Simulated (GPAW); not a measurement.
# Se K-edge XANES of Se on a S site in Ta2CS2, part 3 of 3

What would an atomic-resolution core-loss or X-ray measurement see at and around this defect? System: Se on a S site in Ta2CS2.

GPAW 26.7.0; X-ray absorption from dipole matrix elements to empty bands, plane-wave PAW PBE.

So far. Step 5 (Spectrum with XCH, Se atom 9): Main maxima below 27 eV (height): 2.6 eV (1.30), 11.4 eV (1.44) and 23.8 eV (1.18). A K edge sees empty p states; the first features are Se p mixed into the empty d states of the Ta neighbours, and the broad ones above probably into the cations' higher empty bands.

## Step 7: Spectrum with XCH, S atom 12

The holes are 6.6 Å apart. The excited electron is kept in the cell, where it fills the lowest empty states and screens the hole. After the field has converged, empty bands are computed with the density fixed and the dipole matrix elements are summed.

The absorber has 3 Ta at 2.50 Å (pyramidal; 3.3 Å from the defect atom).

Contents of xas.py:

```python
import numpy as np
from ase import Atoms
from ase.parallel import parprint, paropen
from gpaw import GPAW, PW, FermiDirac, Mixer, MixerDif, setup_paths
from gpaw.test import gen
setup_paths.insert(0, '.')
gen('S', name='fch1s', xcname='PBE', corehole=(1, 0, 1), write_xml=True)
from gpaw.mpi import world
world.barrier()

atoms = Atoms('Ta8SeS7C4',
    cell=[[-3.28784282, 5.69471082, 0],
     [-3.28784282, -5.69471082, 0],
     [0, 3.79647388, 8.86481825]],
    scaled_positions=[[0.6221621, 0.3778379, 0.1335119],
     [0.6208701, 0.8777585, 0.1346456],
     [0.1222414, 0.8777586, 0.1346458],
     [0.1222415, 0.3791299, 0.1346456],
     [0.3773112, 0.6226888, 0.8680682],
     [0.3752267, 0.1216125, 0.8680003],
     [0.8783873, 0.1216127, 0.8680004],
     [0.8783875, 0.6247733, 0.8680003],
     [0.7781874, 0.2218126, 0.6654385],
     [0.7716635, 0.7280382, 0.6844131],
     [0.2719619, 0.7280381, 0.6844127],
     [0.2719618, 0.2283365, 0.6844131],
     [0.2273165, 0.7726835, 0.3180501],
     [0.2282637, 0.2726984, 0.3171325],
     [0.7273016, 0.2726984, 0.3171321],
     [0.7273016, 0.7717363, 0.3171325],
     [0.9995285, 0.0004715, 0.0014149],
     [0.9996251, 0.4999896, 0.0003543],
     [0.5000108, 0.4999892, 0.0003538],
     [0.5000104, 0.0003749, 0.0003543]],
    pbc=True)
atoms.calc = calc = GPAW(legacy_gpaw=True, mode=PW(400, force_complex_dtype=True), xc='PBE', setups={11: 'fch1s'},
    kpts={'size': (3, 3, 3), 'gamma': True}, occupations=FermiDirac(0.1),
    charge=-1, mixer=Mixer(0.1, 5, 50), maxiter=150,
    convergence={'density': 0.0001, 'eigenstates': 1e-6}, txt='scf.txt')
energy = atoms.get_potential_energy() + calc.get_reference_energy()
ef = calc.get_fermi_level()
out = dict(energy=energy, fermi=ef, forces=atoms.get_forces().tolist())
parprint(f'all-electron energy {energy:.4f} eV, Fermi level {ef:.4f} eV')
ev = np.array([[calc.get_eigenvalues(k, s) for k in range(len(calc.get_ibz_k_points()))] for s in range(calc.get_number_of_spins())])
out['homo'], out['lumo'], out['counts'] = ev[ev < ef].max(), ev[ev > ef].min(), sorted(set((ev < ef).sum((0, 2)).tolist()))
out['filled'] = (ev[:, 0] < ef).sum(1).tolist()

from ase.units import Ha
from gpaw.xas import dipole_matrix_elements
nb = int(calc.get_number_of_electrons() / 2) + 196
top, nb = nb, nb + 8 + nb // 12
nscf = calc.fixed_density(kpts={'size': (4, 4, 4), 'gamma': True}, nbands=nb,
    convergence={'bands': top, 'eigenstates': 5e-3}, maxiter=60, txt='nscf.txt')
cell = atoms.cell.array
ops = [cell.T @ U.T @ np.linalg.inv(cell.T) for U in nscf.wfs.kd.symmetry.op_scc]
E = np.arange(-6, 28, 0.1)
fwhm = np.interp(E, [4, 25], [0.9, 3.5])
Y, X, zero, highest = 0, 0, 1e9, 1e9
for spin in range(nscf.get_number_of_spins()):
    wfs = nscf.wfs
    mine = wfs.bd.get_slice()  # this rank's bands
    A = dipole_matrix_elements(wfs.setups[11])
    eps = np.zeros((wfs.kd.nibzkpts, nb))
    d = np.zeros((3, A.shape[1], wfs.kd.nibzkpts, nb), complex)
    for kpt in wfs.kpt_u:
        if kpt.s == spin and 11 in kpt.P_ani:
            eps[kpt.k, mine] = kpt.eps_n * Ha
            d[:, :, kpt.k, mine] = (kpt.weight * wfs.nspins / 2) ** 0.5 * np.inner(A, kpt.P_ani[11])
    world.sum(eps)
    world.sum(d)
    T = np.einsum('amkn,bmkn->abkn', d, d.conj()).real
    T = sum(np.einsum('ai,ijkn,bj->abkn', R, T, R) for R in ops) / len(ops)
    empty = eps > ef
    zero, highest = min(zero, eps[empty].min()), min(highest, eps[:, top - 1].min())
    lines = [(eps, T, empty)] if spin == 0 else lines + [(eps, T, empty)]
for eps, T, empty in lines:
    f = np.einsum('aakn->akn', T).reshape(3, -1)
    x = eps.ravel() - zero
    w = np.interp(x, E, fwhm) / 2.35482
    g = np.exp(-0.5 * ((E[:, None] - x) / w) ** 2) / (w * (2 * np.pi) ** 0.5)
    Y = Y + (f * empty.ravel()) @ g.T
    X = X + (f * ~empty.ravel()) @ g.T
out.update(E=E.round(2).tolist(), xas=Y.tolist(), xes=X.tolist(), zero=zero, valid=highest - zero, nk=len(eps), nb=nb)
for i in range(0, len(E), 10):
    parprint(f'{E[i]:7.2f}', *(f'{v:10.3e}' for v in Y[:, i]))
import json
with paropen('out.json', 'w') as f:
    json.dump(out, f)
```

Run with:

```console
$ OMP_NUM_THREADS=1 mpirun -n 4 gpaw python xas.py
```

Numbers of over 12 decimals in the logs are rounded to 6 here.

What it wrote:

```text
Input parameters:
  charge: -1
  convergence: {density: 0.0001,
                eigenstates: 1e-06}
  kpts: {gamma: True,
         size: (3, 3, 3)}
  maxiter: 150
  mixer: {backend: pulay,
          beta: 0.1,
          method: separate,
          nmaxold: 5,
          weight: 50}
  mode: {ecut: 400.0,
         force_complex_dtype: True,
         name: pw}
  occupations: {fixmagmom: False,
[...]
*p    :     0.281008
*d    :     0.000000
--------------------------------

Diagonalizing with gridspacing h=0.050

state   all-electron     PAW
-------------------------------
3s:      -1.143740    -1.144551
3p:      -0.718992    -0.719674
*d:                   -0.150764
*f:                   -0.016520
-------------------------------
all-electron energy -3537280.6479 eV, Fermi level 9.0475 eV
[...]
26.00  2.058e-06  1.996e-06  2.465e-06
  27.00  2.242e-06  2.283e-06  2.661e-06
[key lines of the parts left out:]
Converged after 18 iterations.
Dipole moment: (0.261126, 0.921669, -0.807514) |e|*Ang
Free energy:   -177.928138
Fermi level: 9.04754
```

Elapsed: 3.2 min, on 4 MPI ranks of AMD EPYC 9R45, shared host; peak memory 0.91 GiB; 13 min of CPU time.

The S K spectrum, S atom 12, excited-electron core hole (neutral cell) (energy from the lowest empty level; intensity scaled to a mean of 1 over the first 20 eV):

```tsv
E (eV)	isotropic	ε ∥ x	ε ∥ y	ε ∥ z
-2.0	0.00	0.00	0.00	0.00
-0.5	0.11	0.11	0.12	0.09
1.0	0.66	0.67	0.67	0.64
2.5	1.87	2.29	2.32	1.01
4.0	0.60	0.52	0.52	0.78
5.5	1.07	0.64	0.62	1.94
7.0	1.00	0.87	0.86	1.25
8.5	1.21	1.17	1.15	1.32
10.0	1.23	1.29	1.23	1.18
11.5	1.50	1.63	1.61	1.28
13.0	1.00	1.08	1.18	0.76
14.5	0.69	0.70	0.79	0.58
16.0	0.66	0.61	0.64	0.74
17.5	0.71	0.72	0.70	0.70
19.0	0.87	0.96	0.93	0.72
20.5	0.94	1.07	1.02	0.73
22.0	0.93	1.00	0.94	0.86
23.5	0.93	0.92	0.85	1.00
25.0	0.90	0.87	0.82	1.02
26.5	0.98	0.92	0.91	1.10
```

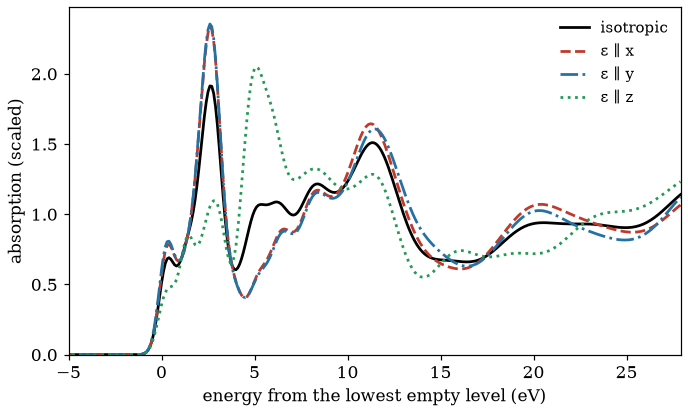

The S K edge, S atom 12, excited-electron core hole (neutral cell): main maxima at 2.6, 8.4 and 11.3 eV.

Main maxima below 24 eV (height): 0.4 eV (0.69), 2.6 eV (1.91), 6.2 eV (1.09), 8.4 eV (1.22) and 11.3 eV (1.51). A K edge sees empty p states; the first features are S p mixed into the empty d states of the Ta neighbours, and the broad ones above probably into the cations' higher empty bands.

The total-energy difference is 2482.31 eV. One term is added: -16.94 eV, since the hole is spin-paired here and a spin-polarised one costs that much less in the free atom (computed apart). The photon energy is then 2465.37 eV. The functional leaves an error of a few eV in such absolute values.

## Step 8: Spectrum with XCH, S atom 13

The holes are 6.6 Å apart. The excited electron is kept in the cell, where it fills the lowest empty states and screens the hole. After the field has converged, empty bands are computed with the density fixed and the dipole matrix elements are summed.

The absorber has 3 Ta at 2.50 Å (pyramidal; 4.9 Å from the defect atom).

xas.py, as its differences from that of step 7:

```diff
@@ -35,3 +35,3 @@
     pbc=True)
-atoms.calc = calc = GPAW(legacy_gpaw=True, mode=PW(400, force_complex_dtype=True), xc='PBE', setups={11: 'fch1s'},
+atoms.calc = calc = GPAW(legacy_gpaw=True, mode=PW(400, force_complex_dtype=True), xc='PBE', setups={12: 'fch1s'},
     kpts={'size': (3, 3, 3), 'gamma': True}, occupations=FermiDirac(0.1),
@@ -61,3 +61,3 @@
     mine = wfs.bd.get_slice()  # this rank's bands
-    A = dipole_matrix_elements(wfs.setups[11])
+    A = dipole_matrix_elements(wfs.setups[12])
     eps = np.zeros((wfs.kd.nibzkpts, nb))
@@ -65,5 +65,5 @@
     for kpt in wfs.kpt_u:
-        if kpt.s == spin and 11 in kpt.P_ani:
+        if kpt.s == spin and 12 in kpt.P_ani:
             eps[kpt.k, mine] = kpt.eps_n * Ha
-            d[:, :, kpt.k, mine] = (kpt.weight * wfs.nspins / 2) ** 0.5 * np.inner(A, kpt.P_ani[11])
+            d[:, :, kpt.k, mine] = (kpt.weight * wfs.nspins / 2) ** 0.5 * np.inner(A, kpt.P_ani[12])
     world.sum(eps)
```

What it wrote:

```text
Input parameters:
  charge: -1
  convergence: {density: 0.0001,
                eigenstates: 1e-06}
  kpts: {gamma: True,
         size: (3, 3, 3)}
  maxiter: 150
  mixer: {backend: pulay,
          beta: 0.1,
          method: separate,
          nmaxold: 5,
          weight: 50}
  mode: {ecut: 400.0,
         force_complex_dtype: True,
         name: pw}
  occupations: {fixmagmom: False,
[...]
*p    :     0.281008
*d    :     0.000000
--------------------------------

Diagonalizing with gridspacing h=0.050

state   all-electron     PAW
-------------------------------
3s:      -1.143740    -1.144551
3p:      -0.718992    -0.719674
*d:                   -0.150764
*f:                   -0.016520
-------------------------------
all-electron energy -3537280.6384 eV, Fermi level 9.0504 eV
[...]
26.00  2.083e-06  2.083e-06  2.507e-06
  27.00  2.224e-06  2.223e-06  2.646e-06
[key lines of the parts left out:]
Converged after 18 iterations.
Dipole moment: (-0.000000, 0.714277, -0.869591) |e|*Ang
Free energy:   -177.919974
Fermi level: 9.05045
```

The job ended after 2.2 min (4 MPI ranks; peak memory 0.71 GiB).

The S K spectrum, S atom 13, excited-electron core hole (neutral cell) (energy from the lowest empty level; intensity scaled to a mean of 1 over the first 20 eV):

```tsv
E (eV)	isotropic	ε ∥ x	ε ∥ z
-2.0	0.00	0.00	0.00
-0.5	0.10	0.11	0.09
1.0	0.64	0.64	0.63
2.5	1.93	2.34	1.10
4.0	0.57	0.49	0.73
5.5	1.09	0.67	1.94
7.0	1.02	0.91	1.26
8.5	1.20	1.14	1.33
10.0	1.27	1.31	1.19
11.5	1.49	1.64	1.19
13.0	0.93	1.01	0.77
14.5	0.66	0.67	0.64
16.0	0.69	0.65	0.77
17.5	0.74	0.76	0.69
19.0	0.86	0.95	0.69
20.5	0.96	1.09	0.70
22.0	0.98	1.03	0.87
23.5	0.98	0.94	1.04
25.0	0.95	0.90	1.06
26.5	0.98	0.92	1.11
```

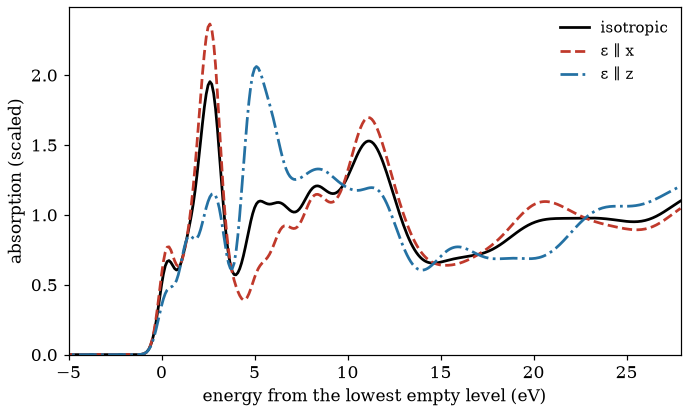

The S K edge, S atom 13, excited-electron core hole (neutral cell): main maxima at 2.6, 8.4 and 11.1 eV.

Main maxima below 24 eV (height): 0.4 eV (0.67), 2.6 eV (1.95), 5.3 eV (1.10), 8.4 eV (1.21) and 11.1 eV (1.53). 

The total-energy difference is 2482.32 eV. With the free-atom term of -16.94 eV for this edge, the photon energy is 2465.38 eV.

## Step 9: Site by site

```tsv
atom	surroundings	onset shift (eV)	energy of the highest intensity below 24 eV
12	3 Ta at 2.50 Å (pyramidal; 3.3 Å from the defect atom)	+0.00	2.6
13	3 Ta at 2.50 Å (pyramidal; 4.9 Å from the defect atom)	+0.01	2.6
```

On one energy scale, from the first site's zero:

```tsv
E (eV)	atom 12	atom 13
-2.0	0.00	0.00
-1.0	0.00	0.00
0.0	0.51	0.49
1.0	0.66	0.64
2.0	1.32	1.39
3.0	1.64	1.63
4.0	0.60	0.57
5.0	1.03	1.05
6.0	1.08	1.08
7.0	1.00	1.03
8.0	1.18	1.17
9.0	1.17	1.16
10.0	1.23	1.27
11.0	1.48	1.52
12.0	1.40	1.34
13.0	1.00	0.93
14.0	0.74	0.69
15.0	0.68	0.66
16.0	0.66	0.69
17.0	0.67	0.72
18.0	0.76	0.77
19.0	0.87	0.86
20.0	0.93	0.94
21.0	0.94	0.97
22.0	0.93	0.98
23.0	0.93	0.98
24.0	0.92	0.97
25.0	0.90	0.95
26.0	0.94	0.96
27.0	1.03	1.02
```

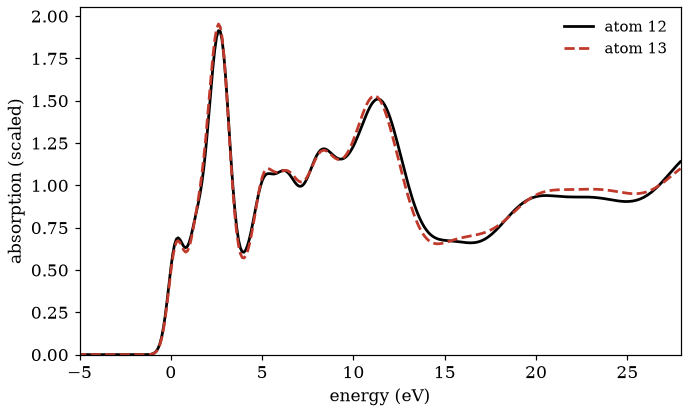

The sites' spectra.

## Step 10: Summary of results

```json
{
  "absorber and edge": "Se K, atom 9 of the ground-state input (counted from 1)",
  "surroundings": "3 Ta at 2.62 Å (pyramidal; the defect atom itself)",
  "highest intensity below 24 eV": "11.4 eV above the zero, height 1.44"
}
```

The Se K edge of atom 9, with 3 Ta at 2.62 Å (pyramidal; the defect atom itself), has its highest intensity of the first 24 eV at 11.4 eV above the zero, 1.4 times the mean level of the first 20 eV (Gaussian full width 2.33 eV up to 4 eV, rising linearly to 3.5 eV at 25 eV). The S K spectra of the 2 sites differ in shape by up to 4 % r.m.s. after the best shift, and their zeros spread over 0.01 eV. At the Se K edge of atom 9 polarisation matters most near 5.2 eV, where the curves differ by 1.1 on this scale. The script folds with a Gaussian, whereas the core hole's own line is a Lorentzian, so the onset is too steep and the first peak too high. The cell shows no gap over 0.35 eV; the host's own band filling, the defect's levels or the functional may be the cause. In so small a cell the defects form an ordered array, and no site is far from one.

[Banner, clock and machine lines of the logs are left out without a mark of their own.]

[Logs are printed without paths, hosts, clocks, repeated set-up lines and the standing remarks that a program may print on its own settings, such as how far it seeks lower states.]

[Hosts, paths, dates, database ids (printed as entryN), source tags and the programs' standing remarks are cut or masked in the printed files.]

[Lists of maxima count a maximum above −3 eV only where it reaches 4 % of the highest in the window and stands out from its surroundings by 2 % of it (1.5 % where it reaches 55 %); shoulders and weaker maxima are passed over, and of the rest the first, up to two pre-edge ones and the few strongest are named.]
